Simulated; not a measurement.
**BN: 6 runs along one coordinate**

System: BN (2 atoms in the cell).
Method: DFT LDA+D3(BJ), scalar-relativistic, plane waves, PAW, no spin polarisation.

The 6 runs differ only in the geometry, by a strain of the cell at fixed fractional positions. Against run 3, the strain is εzz = η. The structure derives from a Materials Project entry.

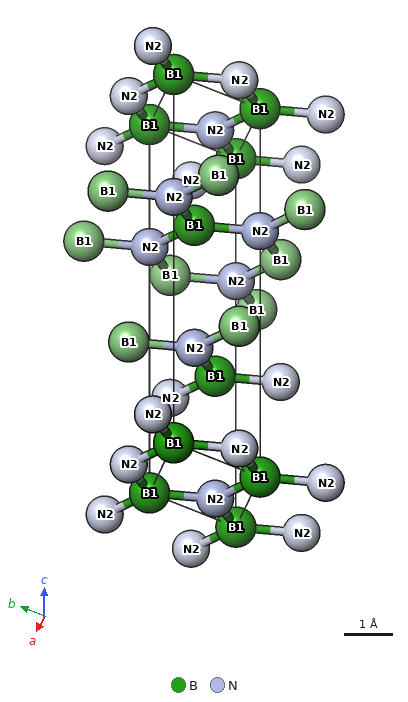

Figure 1. The structure of run 3 (ball-and-stick view of the cell 3 times as large as that of the calculation, set on its symmetry axes, seen at an oblique angle; neighbours outside the cell are drawn fainter; atoms are numbered from 1 in the order of the input).

### Input of run 3
```yaml
crystal:
  lattice:
    - [1.2288, 0.7094480108, 2.8921333333]
    - [-1.2288, 0.7094480108, 2.8921333333]
    - [0.0, -1.4188960216, 2.8921333333]
  atoms:
    - { symbol: B, position: [3.84556e-05, 3.84556e-05, 3.84556e-05] }
    - { symbol: "N", position: [0.3323945444, 0.3323945444, 0.3323945444] }
basis:
  ecutwfc: 520.0
kpoints:
  mp_grid: { grid: [12, 12, 12] }
hamiltonian:
  xc: lda
  dispersion: d3bj
scf:
  occupations: { method: gaussian, width: 0.05 }
output:
  forces: true
  stress: true
  eigenvalues: true
```

Command:
```bash
dft run input.yaml --threads 1 --pin off --max-ram 2048MiB --backend cpu --events-out ev --progress --plain --runs-dir out
```

Run 4 differs from it as follows:
```diff
-    - [1.2288, 0.7094480108, 2.8921333333]
-    - [-1.2288, 0.7094480108, 2.8921333333]
-    - [0.0, -1.4188960216, 2.8921333333]
+    - [1.2288, 0.7094480108, 3.071]
+    - [-1.2288, 0.7094480108, 3.071]
+    - [0.0, -1.4188960216, 3.071]
```

### Results, with one run withheld

```csv
run,strain parameter η (%),"free energy per atom, from the lowest run given (meV)",pressure (GPa),gap on the mesh (eV)
1,−6.1857,17.20,13.15,3.48
2,−3.0934,5.79,11.28,3.60
3,0.0000,0.00,9.87,3.72
4,6.1846,?,?,?
5,9.2780,3.17,7.44,4.05
6,12.3703,8.01,7.01,4.14
```

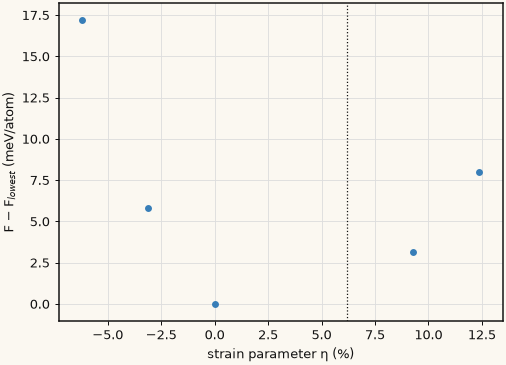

Figure 2. Free energy per atom of the runs given; the dotted line marks run 4.

Fit the runs given and predict run 4.

A cubic polynomial in the coordinate, fitted to the 5 runs given, misses them by at most 0.11 meV per atom. With x = η − 2.4738, it reads F = −1.797 − 0.211 x + 0.17843 x² − 0.0057773 x³ (meV per atom). At run 4 it gives −0.42 meV per atom, and the run itself gives −0.28. The fit has its minimum at η = 3.0831 %. The gap on the mesh goes, without turning, from 3.48 eV in run 1 to 4.14 eV in run 6; run 4 has 3.95 eV. These are gaps of this functional on this mesh, which can miss the band edges; they aren't the measured gap.

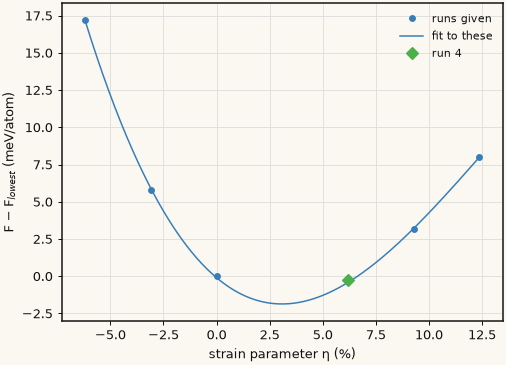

Figure 3. The fit and the withheld run.

### Output, shortened to warnings, some set-up lines, iterations and results (run 4)
```
Warning: the engine holds no damping parameters fitted to this dispersion correction and functional, so the run takes those fitted to pbe (hamiltonian.dispersion, under Limitations)
Basis set: ecut = 520 eV, 431 PW (Γ)
Symmetry: 6 space group operations
k-points: 189 of 1728 (time reversal used)
Initial density: superposition of atomic densities (neutral atoms: chi_scale 0, normalization atom), corrected by the library's trained network
[...]
SCF iter   1: F=—  HF=-526.655514 eV  |F-HF|=—  |Δ(HF+E_count)|=         —  Δρ=8.78e-3  dr2=1.07e-2  ethr=1.77e-3  ⟨swp⟩=4.2  Hψ=9907  notcnv=0
SCF iter   2: F=—  HF=-526.653144 eV  |F-HF|=—  |Δ(HF+E_count)|=   2.37e-3  Δρ=4.07e-3  dr2=1.06e-3  ethr=1.34e-4  ⟨swp⟩=2.3  Hψ=3857  notcnv=0
SCF iter   3: F=—  HF=-526.652849 eV  |F-HF|=—  |Δ(HF+E_count)|=   2.95e-4  Δρ=1.61e-3  dr2=1.65e-4  ethr=1.32e-5  ⟨swp⟩=2.7  Hψ=2403  notcnv=0
SCF iter   4: F=—  HF=-526.652815 eV  |F-HF|=—  |Δ(HF+E_count)|=   3.37e-5  Δρ=3.70e-4  dr2=9.27e-6  ethr=2.06e-6  ⟨swp⟩=1.0  Hψ=1528  notcnv=0
SCF iter   5: F=—  HF=-526.652814 eV  |F-HF|=—  |Δ(HF+E_count)|=   9.11e-7  Δρ=4.13e-5  dr2=1.32e-7  ethr=1.16e-7  ⟨swp⟩=1.3  Hψ=1697  notcnv=0
SCF iter   6: F=-526.652814 eV  HF=-526.652814 eV  |F-HF|=2.13e-9  |Δ(HF+E_count)|=   1.21e-8  Δρ=6.17e-6  dr2=3.06e-9  ethr=1.25e-9  ⟨swp⟩=5.0  Hψ=7268  notcnv=0
SCF 1 converged in 6 iterations: F = -526.652814 eV  dr2 = 3.06e-9
SCF converged after 6 iterations
Free energy (F): -526.652814 eV
Harris-Foulkes:  -526.652814 eV  (|F-HF|=2.13e-9)
Internal energy: -526.652814 eV  (E = F + TS)
E sigma→0 (E₀):  -526.652814 eV
Fermi energy:    7.673553 eV
--- Per-component energies (eV) ---
  E_band       = -12.232443
  E_kinetic    = 185.773907
  E_local      = -314.599480  (includes V_loc(G=0)·N_el)
  E_nonlocal   = 60.689210
  E_hartree    = 97.612422
  E_xc         = -91.804705
  E_vxc        = -114.507410  (∫ρ·V_xc dr)
  E_paw        = -192.162976  (= ΣΔE_a)
  E_vpaw       = -24.812936  (= ΣTr[D̂ρ^β])
  E_aug_tail   = 0.000007  (compensation charges beyond the density's cutoff)
  E_ewald      = -271.965216
  E_disp       = -0.321860  (pairwise vdW)
  E_core_change = 0.125878  (= ΣΔE_core)
  E_smearing   = -0.000000  (= −TS)
  E_closure    = -0.000000  (closes the sum)
  Σ components = -526.652814   (vs F -526.652814, Δ=0.00e0)
--- Forces (eV/Å), atoms counted from 1 ---
  atom   1  B      0.00000000    -0.00000000    -0.03611554
  atom   2  N      0.00000000     0.00000000     0.03620902
  max |Σ_I F_I| component: 9.35e-5 eV/Å
--- Stress (GPa, compression-positive) ---
       12.908444       0.000000       0.000000
        0.000000      12.908444       0.000000
       -0.000000       0.000000      -1.736545
  P = ⅓ Tr σ = 8.0268 GPa (80.268 kbar)
```

Notes on the run: the dispersion correction has no parameters fitted for this combination and takes those fitted for PBE.

Cost: 6 timed runs behind this (LDA+D3(BJ) single point; inputs of 2 atoms) needed 3.2 to 4 s of wall time each (median 3.3 s), on one thread of AMD EPYC 7R43 (Zen 3). The hosts were shared, so the times are rough. The program was a development build.
